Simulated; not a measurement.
# CH₄BNO₂: a spread of methods and bases, part 2 of 2

Gaussian basis; the settings change from run to run. Earlier steps stand in the parts before.

### 7 CAM-B3LYP/def2-mTZVPP

Options: multiplicity 3, D3(BJ) dispersion, high accuracy.

The input, in.yaml:

```yaml
crystal:
  periodic: [false, false, false]
  atoms:
    - {symbol: N, position_ang: [-0.035375, 1.185481, -1.316283]}
    - {symbol: B, position_ang: [0.000074, 0.251834, -0.285576]}
    - {symbol: O, position_ang: [0.437482, -1.072233, -0.262112]}
    - {symbol: C, position_ang: [0.047966, -1.009051, 1.106366]}
    - {symbol: O, position_ang: [-0.390618, 0.344800, 1.049992]}
    - {symbol: H, position_ang: [-0.382739, 2.117606, -1.186425]}
    - {symbol: H, position_ang: [0.284520, 0.975752, -2.243680]}
    - {symbol: H, position_ang: [-0.768842, -1.699242, 1.336249]}
    - {symbol: H, position_ang: [0.896032, -1.141246, 1.784371]}
basis:
  gaussian: {orbitals: def2-mTZVPP}
magnetization: {spin_polarized: true, initial_magnetization: 2}
hamiltonian: {xc: {name: CAM-B3LYP}, dispersion: d3bj}
accuracy: high
```

On the command line:

```console
$ dft run in.yaml --threads 2 --pin off --events-out ev --progress --plain --max-ram 4352MiB
```

Log:

```text
Functional definition: CAM-B3LYP
  name "CAM-B3LYP"
  cite "Yanai, Tew & Handy, Chem. Phys. Lett. 393, 51 (2004) doi:10.1016/j.cplett.2004.06.011"
  cite "Iikura, Tsuneda, Yanai & Hirao, J. Chem. Phys. 115, 3540 (2001) doi:10.1063/1.1383587"
  cite "Becke, Phys. Rev. A 38, 3098 (1988) doi:10.1103/PhysRevA.38.3098"
  cite "Lee, Yang & Parr, Phys. Rev. B 37, 785 (1988) doi:10.1103/PhysRevB.37.785"
  cite "Vosko, Wilk & Nusair, Can. J. Phys. 58, 1200 (1980) doi:10.1139/p80-159"
  parameter alpha = 0.19
  parameter beta = 0.46
  parameter omega = 0.33/bohr
  parameter ac = 0.81
  # Exact exchange under (alpha + beta erf(omega r))/r, Becke's under what is left of 1/r.
  exchange = (1 - alpha - beta)*b88_x + beta*b88_x_sr(omega) + alpha*exact_x + beta*exact_x_lr(omega)
  correlation = (1 - ac)*vwn5_c + ac*lyp_c
2722 factors; integrals over basis functions are off by at most 3.9e-9 eV
465 factors; integrals over basis functions are off by at most 1.9e-9 eV
mean field evaluation 1: about -7349.4890 eV, gradient 4.5e1 eV
mean field evaluation 2: about -7348.2209 eV, gradient 5.1e1 eV
mean field evaluation 4: about -7356.6914 eV, gradient 2.7e0 eV
mean field evaluation 8: about -7356.7421 eV, gradient 1.3e-1 eV
mean field evaluation 16: about -7356.7429 eV, gradient 1.0e-2 eV
mean field evaluation 32: about -7358.0180 eV, gradient 1.6e-8 eV
mean field -7358.01801321 eV, -270.4021745415 hartree, gradient 1.6e-8 eV, S^2 2.007719; 2 other end points of the search recorded, 0 dependent functions left out
reference -7358.01803277 eV, -270.4021752605 hartree; 20, 18 occupied and 110, 112 virtual orbitals, 2722 factors
Total energy: -7358.11650736 eV, -270.4057941351 hartree
```

Run time: 13 s. Hardware: 2 threads of Arm Neoverse V2, shared host; peak memory 0.79 GiB.

⟨S²⟩ 2.008.

### 8 LC-wPBE/def2-SVP

This run has multiplicity 3, restricted open-shell orbitals.

Changes to in.yaml since step 7:

```diff
@@ -13,5 +13,4 @@
 basis:
-  gaussian: {orbitals: def2-mTZVPP}
-magnetization: {spin_polarized: true, initial_magnetization: 2}
-hamiltonian: {xc: {name: CAM-B3LYP}, dispersion: d3bj}
-accuracy: high
+  gaussian: {orbitals: def2-SVP}
+magnetization: {spin_polarized: false, initial_magnetization: 2}
+hamiltonian: {xc: {name: LC-wPBE}}
```

Launched as before.

Log:

```text
Functional definition: LC-wPBE
  name "LC-wPBE"
  cite "Vydrov & Scuseria, J. Chem. Phys. 125, 234109 (2006) doi:10.1063/1.2409292"
  cite "Heyd & Scuseria, J. Chem. Phys. 120, 7274 (2004) doi:10.1063/1.1668634"
  cite "Ernzerhof & Perdew, J. Chem. Phys. 109, 3313 (1998) doi:10.1063/1.476928"
  cite "Perdew, Burke & Ernzerhof, Phys. Rev. Lett. 77, 3865 (1996) doi:10.1103/PhysRevLett.77.3865"
  parent pbe
  parameter omega = 0.4/bohr
  exchange = pbe_x_sr(omega) + exact_x_lr(omega)
  correlation = pbe_c
1002 factors; their error is unknown
282 factors; integrals over basis functions are off by at most 1.9e-5 eV
mean field evaluation 1: about -7341.2783 eV, gradient 4.8e1 eV
mean field evaluation 2: about -7340.2242 eV, gradient 5.3e1 eV
mean field evaluation 4: about -7345.2803 eV, gradient 1.7e1 eV
mean field evaluation 8: about -7347.5160 eV, gradient 2.0e0 eV
mean field evaluation 16: about -7347.4925 eV, gradient 4.2e-3 eV
mean field evaluation 32: about -7347.4618 eV, gradient 3.0e0 eV
mean field -7347.49246795 eV, -270.0153678879 hartree, gradient 2.4e-5 eV, S^2 2.000000; 4 other end points of the search recorded, 0 dependent functions left out
reference -7347.49246796 eV, -270.0153678881 hartree; 20, 18 occupied and 70, 72 virtual orbitals, 1002 factors
Total energy: -7347.49246796 eV, -270.0153678881 hartree
```

Wall time 3 s (2 threads of Arm Neoverse V2, shared host); peak memory 0.38 GiB.

### 9 wB97M-V/def2-SVP

This run has atoms shaken by 0.08 Å, density fitting with def2-universal-jkfit, a grid of angular degree 11, high accuracy.

The input, in.yaml:

```yaml
crystal:
  periodic: [false, false, false]
  atoms:
    - {symbol: N, position_ang: [0.013896, 1.152762, -1.277818]}
    - {symbol: B, position_ang: [-0.000026, 0.160170, -0.295326]}
    - {symbol: O, position_ang: [0.505587, -1.103968, -0.217350]}
    - {symbol: C, position_ang: [0.119969, -1.000061, 1.184535]}
    - {symbol: O, position_ang: [-0.315079, 0.348715, 1.045247]}
    - {symbol: H, position_ang: [-0.413828, 2.170229, -1.191969]}
    - {symbol: H, position_ang: [0.266527, 0.959637, -2.283040]}
    - {symbol: H, position_ang: [-0.825116, -1.697663, 1.503001]}
    - {symbol: H, position_ang: [1.005450, -1.090430, 1.779477]}
basis:
  gaussian: {orbitals: def2-SVP, fitting: {mean_field: def2-universal-jkfit}, final_grid: {core_spheres: 5, valence_spheres: 4, degree: 11}}
hamiltonian: {xc: {name: wB97M-V}}
accuracy: high
```

The command is unchanged.

Log:

```text
Functional definition: wB97M-V
  name "wB97M-V"
  cite "Mardirossian & Head-Gordon, J. Chem. Phys. 144, 214110 (2016) doi:10.1063/1.4952647"
  cite "Becke, J. Chem. Phys. 107, 8554 (1997) doi:10.1063/1.475007"
  cite "Vydrov & Van Voorhis, J. Chem. Phys. 133, 244103 (2010) doi:10.1063/1.3521275"
  # Of w^i u^j: cxij and so on, Table III.
  parameter omega = 0.3/bohr
  parameter cx = 0.15
  parameter cx01 = 1.007
  parameter cx10 = 0.259
  parameter css00 = 0.443
  parameter css04 = -1.437
  parameter css10 = -4.535
  parameter css20 = -3.390
  parameter css43 = 4.278
  parameter cos00 = 1.000
  parameter cos10 = 1.358
  parameter cos20 = 2.924
  parameter cos21 = -8.812
  parameter cos60 = -1.390
  parameter cos61 = 9.142
  parameter b = 6.0
  parameter c = 0.01
  gx(w, u) = 1 - cx + cx01*u + cx10*w
  gss(w, u) = css00 + css04*u^4 + css10*w + css20*w^2 + css43*w^4*u^3
  gos(w, u) = cos00 + cos10*w + (cos20 + cos21*u)*w^2 + (cos60 + cos61*u)*w^6
  exchange = spin_sum(e_x_unif_sr(omega)*gx(b97_w, b97_u_x)) + cx*exact_x_sr(omega) + exact_x_lr(omega)
  correlation = spin_sum(e_c_pw_mod_same_spin*gss(b97_w, b97_u_same))
      + integral(e_c_pw_mod_opposite_spin*gos(b97_w_opposite, b97_u_opposite)) + vv10(b, c)
453 factors; integrals over basis functions are off by at most 2.8e-1 eV
453 factors; integrals over basis functions are off by at most 5.4e-8 eV
mean field evaluation 1: about -7350.8454 eV, gradient 5.5e1 eV
mean field evaluation 2: about -7351.8597 eV, gradient 5.3e1 eV
mean field evaluation 4: about -7356.6239 eV, gradient 1.7e0 eV
mean field evaluation 8: about -7356.6436 eV, gradient 6.3e-2 eV
mean field evaluation 16: about -7356.6436 eV, gradient 1.5e-5 eV
mean field -7356.64362083 eV, -270.3516665534 hartree, gradient 3.3e-8 eV, S^2 0.000000; 0 other end points of the search recorded, 0 dependent functions left out
reference -7356.64362306 eV, -270.3516666351 hartree; 19, 19 occupied and 71, 71 virtual orbitals, 453 factors
Total energy: -7356.64362306 eV, -270.3516666351 hartree
```

It took 18 s on 2 threads of Arm Neoverse V2, shared host; peak memory 0.38 GiB.

### 10 MP2/def2-TZVPP

This run has a point charge of 0.50 e beside it, relativity set to none, the search for lower states set to off.

The input, in.yaml:

```yaml
crystal:
  periodic: [false, false, false]
  atoms:
    - {symbol: N, position_ang: [-0.035375, 1.185481, -1.316283]}
    - {symbol: B, position_ang: [0.000074, 0.251834, -0.285576]}
    - {symbol: O, position_ang: [0.437482, -1.072233, -0.262112]}
    - {symbol: C, position_ang: [0.047966, -1.009051, 1.106366]}
    - {symbol: O, position_ang: [-0.390618, 0.344800, 1.049992]}
    - {symbol: H, position_ang: [-0.382739, 2.117606, -1.186425]}
    - {symbol: H, position_ang: [0.284520, 0.975752, -2.243680]}
    - {symbol: H, position_ang: [-0.768842, -1.699242, 1.336249]}
    - {symbol: H, position_ang: [0.896032, -1.141246, 1.784371]}
basis:
  gaussian: {orbitals: def2-TZVPP, point_charges: [{charge: 0.50, position_ang: [5.275, 0.129, -0.661]}]}
hamiltonian: {xc: {name: HF}, pseudopotentials: {relativity: none}}
correlation: {method: mp2}
scf: {lower_state_search: off}
output: {forces: true}
```

The command is unchanged.

Log:

```text
Functional definition: HF
  name "HF"
  cite "Fock, Z. Phys. 61, 126 (1930) doi:10.1007/BF01340294"
  parent pbe
  exchange = exact_x
  correlation = 0
these checks for a lower state are left out or cut short: starts, cluster_reference, orbital_swaps, neighbouring_geometries, increment
1299 factors; integrals over basis functions are off by at most 9.9e-4 eV
mean field evaluation 1: about -7322.9954 eV, gradient 4.7e1 eV
mean field evaluation 2: about -7323.2592 eV, gradient 4.8e1 eV
mean field evaluation 4: about -7327.5238 eV, gradient 3.6e0 eV
mean field evaluation 8: about -7327.5714 eV, gradient 2.5e-1 eV
mean field -7327.57162174 eV, -269.2832902925 hartree, gradient 1.3e-6 eV, S^2 0.000000; 0 other end points of the search recorded, 0 dependent functions left out
5 core orbitals not correlated: weight in the atoms' cores, before any rotation towards them, 1.000 or more for the frozen orbitals, at most 0.000 for the correlated occupied ones
reference -7327.57162174 eV, -269.2832902925 hartree; 14, 14 occupied and 192, 192 virtual orbitals, 1299 factors
second order -25.32845728 eV of doubles, -0.00000000 eV of singles
the calculation of the forces begins
mean field evaluation 16: about -7327.2612 eV, gradient 1.8e0 eV
Total energy: -7352.90007902 eV, -270.2140939293 hartree
Atom 0 at    -0.035375     1.185481    -1.316283 Å, force     0.142650     0.199796    -0.205015 eV/Å
Atom 1 at     0.000074     0.251834    -0.285576 Å, force    -0.158386     0.140993    -0.057384 eV/Å
Atom 2 at     0.437482    -1.072233    -0.262112 Å, force     0.359494    -0.374338    -0.416751 eV/Å
Atom 3 at     0.047966    -1.009051     1.106366 Å, force    -0.087814    -0.450341     0.561016 eV/Å
Atom 4 at    -0.390618     0.344800     1.049992 Å, force    -0.135038     0.356764     0.276182 eV/Å
Atom 5 at    -0.382739     2.117606    -1.186425 Å, force    -0.017950    -0.046474    -0.013538 eV/Å
Atom 6 at     0.284520     0.975752    -2.243680 Å, force    -0.091725     0.009406     0.031497 eV/Å
Atom 7 at    -0.768842    -1.699242     1.336249 Å, force     0.155922     0.141408    -0.064071 eV/Å
Atom 8 at     0.896032    -1.141246     1.784371 Å, force    -0.144055     0.033202    -0.114425 eV/Å
Dipole moment:    -0.075504     0.134492    -0.138560 e Å
Checks for a lower state left out: starts, cluster_reference, orbital_swaps, neighbouring_geometries, increment
```

Run time: 7 s. Hardware: 2 threads of Arm Neoverse V2, shared host; peak memory 0.59 GiB.

Largest force 0.725 eV/Å, dipole 1.00 D.

### 11 All runs side by side

```
                level  charge  multiplicity               geometry  functions  energy (eV)    time
       revPBE0/STO-3G       0             1                relaxed         29    -7265.101  0.45 s
      r2SCAN0/cc-pVDZ       0             1                relaxed         90    -7360.816   2.5 s
 rPW86-PBE/def2-TZVPP       0             1                relaxed        211    -7382.991     9 s
          PBE/pcseg-2       0             1                relaxed        206    -7359.954   3.1 s
  B3LYP5/x2c-TZVPPall       0             3                relaxed        211    -7362.214    16 s
CAM-B3LYP/def2-mTZVPP       0             3                relaxed        130    -7358.117    13 s
     LC-wPBE/def2-SVP       0             3                relaxed         90    -7347.492     3 s
     wB97M-V/def2-SVP       0             1                 shaken         90    -7356.644    18 s
       MP2/def2-TZVPP       0             1  relaxed, point charge        211    -7352.900     7 s
```

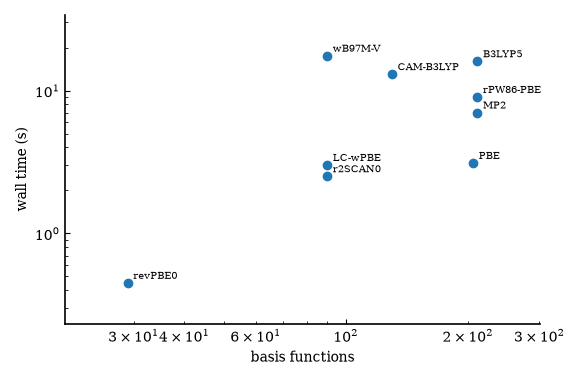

Wall time against the number of basis functions (shared host).

### 12 Summary of results

This closing draws on all 2 parts.

| quantity | value |
| --- | --- |
| runs | 9 |
| quickest | revPBE0/STO-3G, 0.45 s |
| slowest | wB97M-V/def2-SVP, 18 s |
| spread of total energies, same state and geometry | 117.9 eV |
| dipole, same state and geometry | 1.04 to 1.10 D |

In words: wB97M-V/def2-SVP took 39 times as long as revPBE0/STO-3G. The jobs differ in tasks and options as well as level. The totals spread over 118 eV; they can't be compared across methods or bases. At the PBE0-D4/def2-TZVP geometry and in the same state, runs without warnings or point charges leave forces up to 2.93 eV/Å (revPBE0/STO-3G). At that geometry and state the dipole changes by 6 % between the lowest and highest value.
